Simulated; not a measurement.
# CO2 (CO2): the cost of one run

Program: an electronic-structure code. Level of theory: DFT PBE+D3(BJ), scalar-relativistic, plane waves, PAW. These are calculated values, not measurements.

## Step 1: The starting structure

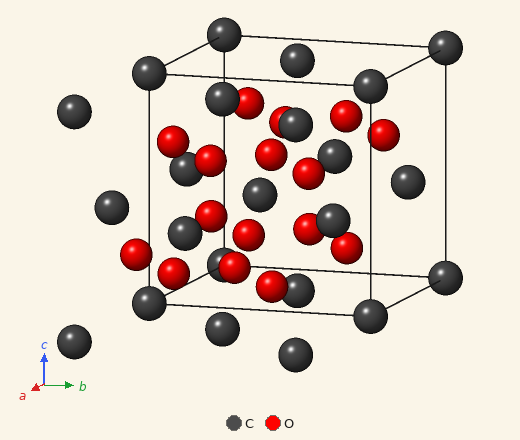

The starting structure, seen slightly off an axis (carbon dark grey, oxygen red). 2×1×1 cells are drawn. Atoms on the faces are drawn again on the opposite ones.

As a file:

```cif
data_structure
_symmetry_space_group_name_H-M 'P 1'
_symmetry_Int_Tables_number 1
_cell_length_a 5.6200
_cell_length_b 5.6200
_cell_length_c 5.6200
_cell_angle_alpha 90.000
_cell_angle_beta 90.000
_cell_angle_gamma 90.000
_cell_volume 177.50
loop_
_atom_site_label
_atom_site_type_symbol
_atom_site_fract_x
_atom_site_fract_y
_atom_site_fract_z
_atom_site_occupancy
C1 C 0.00000 0.00000 0.00000 1
C2 C 0.50000 0.00000 0.50000 1
C3 C 0.50000 0.50000 0.00000 1
C4 C 0.00000 0.50000 0.50000 1
O1 O 0.16700 0.16700 0.16700 1
O2 O 0.33300 0.83300 0.66700 1
O3 O 0.66700 0.33300 0.83300 1
O4 O 0.83300 0.66700 0.33300 1
O5 O 0.83300 0.83300 0.83300 1
O6 O 0.66700 0.16700 0.33300 1
O7 O 0.33300 0.66700 0.16700 1
O8 O 0.16700 0.33300 0.66700 1
```

Source of the structure: the Crystallography Open Database.

(A quick probe on a coarse mesh, which set the mesh and smearing, is not shown.)

## Step 3: Coarse relaxation

The input, input.yaml:

```yaml
crystal:
  lattice:
    - [5.62, 0.0, 0.0]
    - [0.0, 5.62, 0.0]
    - [0.0, 0.0, 5.62]
  atoms:
    - { symbol: C, position: [0.0, 0.0, 0.0] }
    - { symbol: C, position: [0.5, 0.0, 0.5] }
    - { symbol: C, position: [0.5, 0.5, 0.0] }
    - { symbol: C, position: [0.0, 0.5, 0.5] }
    - { symbol: O, position: [0.167, 0.167, 0.167] }
    - { symbol: O, position: [0.333, 0.833, 0.667] }
    - { symbol: O, position: [0.667, 0.333, 0.833] }
    - { symbol: O, position: [0.833, 0.667, 0.333] }
    - { symbol: O, position: [0.833, 0.833, 0.833] }
    - { symbol: O, position: [0.667, 0.167, 0.333] }
    - { symbol: O, position: [0.333, 0.667, 0.167] }
    - { symbol: O, position: [0.167, 0.333, 0.667] }
basis:
  ecutwfc: 420
kpoints:
  mp_grid: { grid: [4, 4, 4] }
hamiltonian:
  xc: pbe
  dispersion: d3bj
scf:
  occupations: { method: gaussian, width: 0.1 }
output:
  forces: true
  stress: true
  eigenvalues: true
relax:
  adjacent_minimum: "off"
  f_tol: 0.05
  max_steps: 70
  cell: { stress_tol: 0.5 }
```

On the command line:

```bash
$ dft run input.yaml --threads 2 --pin off --max-ram 5120MiB --backend cpu --events-out ev --progress --plain --runs-dir out
```

What time and memory should one allow on 2 threads of Arm Neoverse V2, shared host?

About 19 s, with a peak of 0.44 GiB.
